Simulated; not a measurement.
## Field-gradient calculation of CoSi2

System: CoSi2 (3 atoms in the cell).
Method: DFT, PBE, plane-wave PAW, default files, scalar-relativistic, spin-polarised.

The structure derives from a Materials Project entry. It belongs to a series of runs on one base structure; here: cutoff 550 eV.

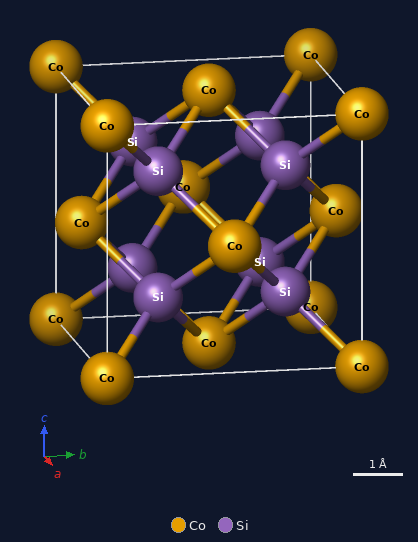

Figure 1. The input geometry (ball-and-stick view of the cell 4 times as large as that of the calculation, set on its symmetry axes, seen slightly off an axis).

**Input**
```yaml
crystal:
  lattice:
    - [0.0, 2.6564198427, 2.6564198427]
    - [2.6564198427, 0.0, 2.6564198427]
    - [2.6564198427, 2.6564198427, 0.0]
  atoms:
    - { symbol: Co, position: [0.0, 0.0, 0.0], spin: 2.0 }
    - { symbol: Si, position: [0.75, 0.75, 0.75] }
    - { symbol: Si, position: [0.25, 0.25, 0.25] }
magnetization:
  spin_polarized: true
kpoints:
  mp_grid: { grid: [11, 11, 11] }
scf:
  occupations: { method: fermi_dirac, width: 0.05 }
hamiltonian:
  xc: pbe
  pseudopotentials: { kind: paw }
output:
  forces: true
  stress: true
  populations: true
  efg: { quadrupole_moments_barn: { Co: 0.42 }, contact_densities: true }
basis:
  ecutwfc: 550
```

Run on 1 thread of Arm Neoverse V1, 112 GiB of memory available, shared host.

Command:
```bash
dft run input.yaml --threads 1 --pin off --max-ram 3072MiB --backend cpu --events-out ev --progress --plain --runs-dir out
```

**Output**
```
Engine: dft, aarch64-unknown-linux-gnu
Pseudopotentials: kind: paw
Pseudopotential: Co, paw, valence charge 17, recommended cutoff 420 eV (normal), Co.paw
Pseudopotential: Si, paw, valence charge 4, recommended cutoff 420 eV (normal), Si.paw
Functional definition: PBE
  parameter kappa = 0.804
  parameter beta = 0.06672455060314922
  exchange = pbe_x(kappa = kappa, mu = beta*pi^2/3)
  correlation = pbe_c(beta = beta)
Crystal: 3 atoms, lattice volume = 37.490 Å³
Basis set: ecut = 550 eV, 1067 PW (Γ), exchange–correlation on 60×60×60 points (8 copies of the dense FFT grid, shifted against one another)
Bands: 18, of which v1, the nominal top of the filled ones, is band 13 counted from 1 (12 counted from 0)
Symmetry: 48 space group operations
Space group: Fm-3m (ITA 225), of the structure as read, at distance tolerance 3.3e-5 Å
Magnetic group: BNS 225.116 (UNI 1618), of the structure as read, at distance tolerance 3.3e-5 Å
k-points: 56 of 1331
Non-local potential: Co, projectors of the file, l = 0: 3, l = 1: 2, l = 2: 3, l = 3: 1
Non-local potential: Si, projectors of the file, l = 0: 2, l = 1: 2, l = 2: 2
PAW form: soft (Blöchl's): semilocal exchange-correlation on the pseudo side does not see the compensation charge
PAW one-centre angular grid: Co, 590 points (default); XC on 64 Gauss nodes
PAW one-centre angular grid: Si, 110 points (default); XC on 64 Gauss nodes
Initial density: superposition of atomic densities (chi_scale 0.1, normalization cell)
Starting moments: Σ|m| = 2 μB on 1 of 3 sites
Initial wavefunctions: pseudopotential atomic-orbital guess
Functional: x = pbe(κ = 0.804, μ = 0.2195149727645171), c = pbe(β = 0.06672455060314922)
SCF iter   1: F=—  HF=-6398.172896 eV  |F-HF|=—  |Δ(HF+E_count)|=         —  Δρ=1.62e-1 (↑1.62e-1 ↓9.64e-2)  dr2=1.63e0  dr2_m=5.44e0  M=0.225 μB ∫|m|=0.360 μB  β_m=0.30  ethr=3.10e-3  ⟨swp⟩=5.9  Hψ=10202  notcnv=0
Mixer restart at iter 1: flushing history
preconditioner: auto → Kerker (q_TF=auto, 2.550 Å⁻¹)  [metal: Δε(μ)=0.009 eV  Ē_g=8.940 eV  σ=0.050 eV  W_gap=0.05  n_scr=14 (ndim 8)  ℏωp=25.0 eV  f_vac=0.000  D(μ)=1.36/eV (n_scr^D=14)]
spin=Collinear: Kerker preconditioning applied to the charge; magnetization (m = ρ↑ − ρ↓) channel mixes plain (no charge-response kernel on spin).
SCF iter   2: F=—  HF=-6397.459339 eV  |F-HF|=—  |Δ(HF+E_count)|=   7.14e-1  Δρ=1.08e-1 (↑8.50e-2 ↓1.08e-1)  dr2=1.01e0  dr2_m=3.05e0  M=0.170 μB ∫|m|=0.267 μB  β_m=0.59  ethr=3.10e-3  ⟨swp⟩=2.6  Hψ=4385  notcnv=0  defer=120
SCF iter   3: F=—  HF=-6399.279153 eV  |F-HF|=—  |Δ(HF+E_count)|=    1.82e0  Δρ=5.34e-2 (↑5.34e-2 ↓3.48e-2)  dr2=3.99e-1  dr2_m=5.82e-1  M=0.050 μB ∫|m|=0.117 μB  β_m=0.76  ethr=3.10e-3  ⟨swp⟩=3.3  Hψ=4125  notcnv=0  defer=122
SCF iter   4: F=—  HF=-6399.227695 eV  |F-HF|=—  |Δ(HF+E_count)|=   5.15e-2  Δρ=1.68e-2 (↑1.68e-2 ↓1.63e-2)  dr2=4.26e-1  dr2_m=1.73e-4  M=-0.004 μB ∫|m|=0.011 μB  β_m=0.74  ethr=1.60e-3  ⟨swp⟩=2.2  Hψ=4557  notcnv=0  defer=124
SCF iter   5: F=—  HF=-6399.151268 eV  |F-HF|=—  |Δ(HF+E_count)|=   7.64e-2  Δρ=1.09e-2 (↑1.06e-2 ↓1.09e-2)  dr2=9.32e-2  dr2_m=2.92e-5  M=-0.002 μB ∫|m|=0.003 μB  β_m=0.87  ethr=1.60e-3  ⟨swp⟩=2.1  Hψ=3064  notcnv=0  defer=124
SCF iter   6: F=—  HF=-6399.166688 eV  |F-HF|=—  |Δ(HF+E_count)|=   1.54e-2  Δρ=1.21e-3 (↑1.21e-3 ↓1.10e-3)  dr2=2.18e-3  dr2_m=2.23e-5  M=-0.001 μB ∫|m|=0.002 μB  β_m=0.94  ethr=3.73e-4  ⟨swp⟩=2.6  Hψ=4231  notcnv=0  defer=122
SCF iter   7: F=—  HF=-6399.168512 eV  |F-HF|=—  |Δ(HF+E_count)|=   1.82e-3  Δρ=6.36e-4 (↑5.59e-4 ↓6.36e-4)  dr2=4.67e-4  dr2_m=1.59e-6  M=-0.000 μB ∫|m|=0.001 μB  β_m=0.97  ethr=8.70e-6  ⟨swp⟩=2.1  Hψ=3470  notcnv=0  defer=122
SCF iter   8: F=—  HF=-6399.168788 eV  |F-HF|=—  |Δ(HF+E_count)|=   2.76e-4  Δρ=2.16e-4 (↑1.83e-4 ↓2.16e-4)  dr2=7.43e-5  dr2_m=1.48e-7  M=-0.000 μB ∫|m|=0.000 μB  β_m=0.98  ethr=1.87e-6  ⟨swp⟩=2.0  Hψ=3014  notcnv=0  defer=122
SCF iter   9: F=—  HF=-6399.168795 eV  |F-HF|=—  |Δ(HF+E_count)|=   7.29e-6  Δρ=1.24e-4 (↑1.21e-4 ↓1.24e-4)  dr2=1.86e-5  dr2_m=1.22e-9  M=0.000 μB ∫|m|=0.000 μB  β_m=0.99  ethr=2.97e-7  ⟨swp⟩=2.1  Hψ=2538  notcnv=0  defer=122
SCF iter  10: F=—  HF=-6399.168794 eV  |F-HF|=—  |Δ(HF+E_count)|=   1.47e-6  Δρ=2.01e-6 (↑2.01e-6 ↓1.88e-6)  dr2=6.46e-9  dr2_m=9.05e-11  M=0.000 μB ∫|m|=0.000 μB  β_m=1.00  ethr=7.46e-8  ⟨swp⟩=2.2  Hψ=2423  notcnv=0  defer=122
SCF iter  11: F=—  HF=-6399.168794 eV  |F-HF|=—  |Δ(HF+E_count)|=   3.75e-8  Δρ=5.40e-6 (↑5.40e-6 ↓5.17e-6)  dr2=3.04e-8  dr2_m=8.90e-12  M=0.000 μB ∫|m|=0.000 μB  β_m=1.00  ethr=2.58e-11  ⟨swp⟩=2.9  Hψ=3812  notcnv=0  defer=122
SCF iter  12: F=-6399.168794 eV  HF=-6399.168794 eV  |F-HF|=2.00e-9  |Δ(HF+E_count)|=   1.49e-9  Δρ=1.44e-6 (↑1.44e-6 ↓1.35e-6)  dr2=2.34e-9  dr2_m=8.75e-13  M=0.000 μB ∫|m|=0.000 μB  ethr=2.58e-11  ⟨swp⟩=7.1  Hψ=8675  notcnv=0
SCF 1 converged in 12 iterations: F = -6399.168794 eV  dr2 = 2.34e-9
  greatest PAW one-centre occupation: 1.000 electrons in one spin orbital (limit 2), on the Co atom at site 0 (counted from 0), in its partial waves of l = 0
```

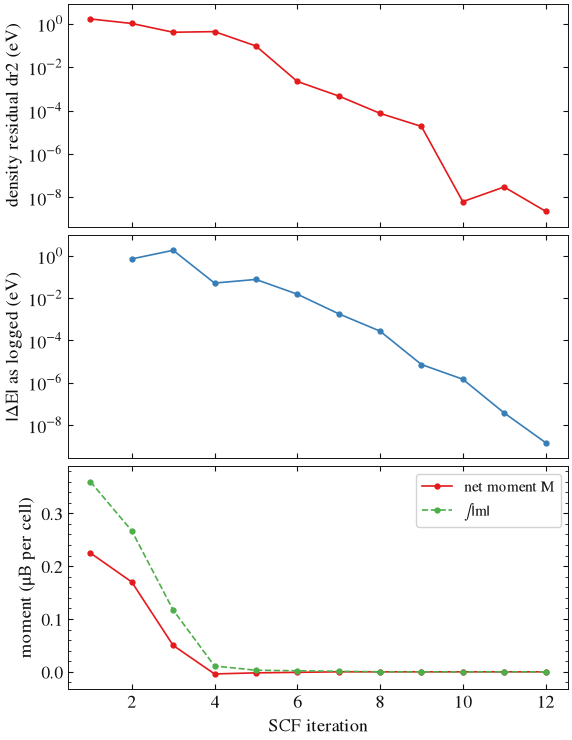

Figure 2. Convergence of the self-consistent field: density residual dr2, size of the energy change and magnetic moment against the SCF iteration. The residual comes down, with one marked jump up, by a factor of about 5, at step 11. The net moment goes from 0.2 to 0.0 μB per cell, and ∫|m| falls to zero.

```
WARN: the starting moments were not kept: the SCF closed with an absolute magnetisation of 8.7e-7 μB, where they sum to 2 μB in size (1 site). That is at most 0.1 of that sum. Measured as dr2_m measures the in/out step, that magnetisation stands 4.7e-13 eV from none, at or under the dr2_threshold of 1.0e-7 eV: it is no larger than a step whose dr2_m would equal this threshold. The system may hold no moment; this SCF shows only that its start led to no more than that. To try another start: raise the starting moments (crystal.atoms[].spin, magnetization.per_species, magnetization.initial_magnetization, or on a non-collinear deck that types none of these the spinor_matrix: blocks that start its atoms; where the total moment is fixed, keep their sum and leave initial_magnetization as it is; typed ones take the place of any that the run laid by itself, positive ones on a crystal's lanthanoids without a Hubbard term where scf.initial_density.shell_occupations: [] is typed) or, if the notice of its spin-set hold's release reads "site moments contracting" or "site moments show no strong build", lengthen the hold (scf.mixing.spin_hold: { on: { confirm: 4 } }). Each may lead to a state that holds a moment. A second SCF, from the converged charge density, with the starting moments and any scf.initial_density.shell_occupations laid on it anew, would have followed, and was not run: the deck does not ask for one (magnetization.retry_lost_moments is false, the default). To let it run, set magnetization.retry_lost_moments: true and run the deck again, where that key's refused combinations let it; where memory then withholds it, that run's warning says so.
SCF converged after 12 iterations
Magnetization: 0.0000 μB (12.5000 up, 12.5000 down)
Absolute magnetization: 0.0000 μB (∫|ρ↑−ρ↓|, with the PAW one-centre terms)
Spin contamination: 0.0000 ħ² per cell (⟨S²⟩ above its minimum at these occupations)
Per-site moments (μB) at R_I (Å): [(4.6022248889050697e-7, 0.948967415094296), (-4.20128162447499e-8, 0.948967415094296), (-4.2012816257606226e-8, 0.948967415094296)]
Free energy (F): -6399.168794 eV
Harris-Foulkes:  -6399.168794 eV  (|F-HF|=2.00e-9)
Internal energy: -6399.161076 eV  (E = F + TS)
E sigma→0 (E₀):  -6399.164935 eV
Entropy (-TS):   -0.007717 eV (-2.572 meV/atom)
Fermi energy:    13.279751 eV
--- Per-component energies (eV) ---
  E_band       = -275.943365
  E_kinetic    = 549.628689
  E_local      = -4068.655523  (includes V_loc(G=0)·N_el)
  E_nonlocal   = 501.756196
  E_hartree    = 1772.245426
  E_xc         = -274.869964
  E_vxc        = -306.281840  (∫ρ·V_xc dr)
  E_paw        = -2541.944642  (= ΣΔE_a)
  E_vpaw       = -496.885841  (= ΣTr[D̂ρ^β])
  E_aug_tail   = 0.000043  (compensation charges beyond the density's cutoff)
  E_ewald      = -2337.321300
  E_smearing   = -0.007717  (= −TS)
  E_closure    = -0.000000  (closes the sum)
  Σ components = -6399.168794   (vs F -6399.168794, Δ=0.00e0)
--- Forces (eV/Å), atoms counted from 1 ---
  atom   1  Co    -0.00000000     0.00000000    -0.00000000
  atom   2  Si     0.00000000    -0.00000000    -0.00000000
  atom   3  Si    -0.00000000     0.00000000     0.00000000
  max |Σ_I F_I| component: 1.85e-17 eV/Å
--- Stress (GPa, compression-positive) ---
        4.987255       0.000000       0.000000
       -0.000000       4.987255       0.000000
        0.000000       0.000000       4.987255
  P = ⅓ Tr σ = 4.9873 GPa (49.873 kbar)
--- PAW observables at the nuclei: V_zz in 10²¹ V/m², potentials from the cell's mean, atoms counted from 1 ---
  atom   1  Co V_zz =    -0.000000   η = 0.0000   by run symmetry: forbidden   C_q = -0.0000 MHz
            electrostatic potential = -3388.778136 V   contact ρ = 114700.021671 e/Å³   contact ρ_s (e/Å³): all electrons +0.000003, valence +0.000003
  atom   2  Si V_zz =    -0.000000   η = 0.0000   by run symmetry: forbidden
            electrostatic potential = -1364.908749 V   contact ρ = 12808.685029 e/Å³   contact ρ_s (e/Å³): all electrons -0.000001, valence -0.000001
  atom   3  Si V_zz =    +0.000000   η = 0.0000   by run symmetry: forbidden
            electrostatic potential = -1364.908749 V   contact ρ = 12808.685029 e/Å³   contact ρ_s (e/Å³): all electrons -0.000001, valence -0.000001
--- Band table (eV; the first three rows and the last of 112) ---
  k-point 0 ↑: bands = ["-81.5106", "-44.8286", "-44.8286", "-44.8286", "-0.0480", "9.0860", "9.0860", "9.0860", "11.2939", "11.2939", "14.2794", "16.7128", "16.7128", "16.7128", "16.8123", "16.8123", "16.8123", "19.0461"]
  k-point 1 ↑: bands = ["-81.5106", "-44.8288", "-44.8287", "-44.8287", "0.0800", "8.7842", "9.1317", "9.1317", "11.2552", "11.2552", "14.3008", "15.2589", "15.9335", "15.9335", "17.6238", "17.6238", "18.4564", "18.6501"]
  k-point 2 ↑: bands = ["-81.5106", "-44.8294", "-44.8288", "-44.8288", "0.4612", "7.9843", "9.2545", "9.2545", "11.1768", "11.1768", "13.2592", "15.1203", "15.1203", "15.3343", "17.6371", "17.6371", "18.3341", "19.0629"]
  k-point 55 ↓: bands = ["-81.5106", "-44.8306", "-44.8304", "-44.8296", "4.9528", "5.0005", "6.9609", "7.6191", "10.7700", "10.9247", "11.3431", "11.8146", "12.5707", "16.5055", "17.4553", "19.1186", "20.3079", "22.6065"]
--- Löwdin populations: 3 sites ---
  site symbol       q [e]    m [muB]
     0     Co     16.7308     0.0000
     1     Si      3.9619    -0.0000
     2     Si      3.9619    -0.0000
  spilling = 0.013821 (of n_electrons = 25.000000)
```

**Results in brief**

| quantity | value |
| --- | --- |
| outcome | converged |
| space group (tolerance 0.01 Å) | Fm-3m (225) |
| electrons treated | 25 |
| free energy | −6399.1688 eV |
| Fermi energy | 13.280 eV |
| net moment of the cell | 0.00 μB |
| integrated absolute moment | 0.00 μB |
| pressure | 4.99 GPa |
| field gradient V_zz (10²¹ V/m²) | zero at all sites |
| largest force (length of the vector) | under 0.001 eV/Å |
| wall time | 13 s |
| peak memory | 0.45 GiB |

**Remarks**

The program warns: some starting moments were not kept.
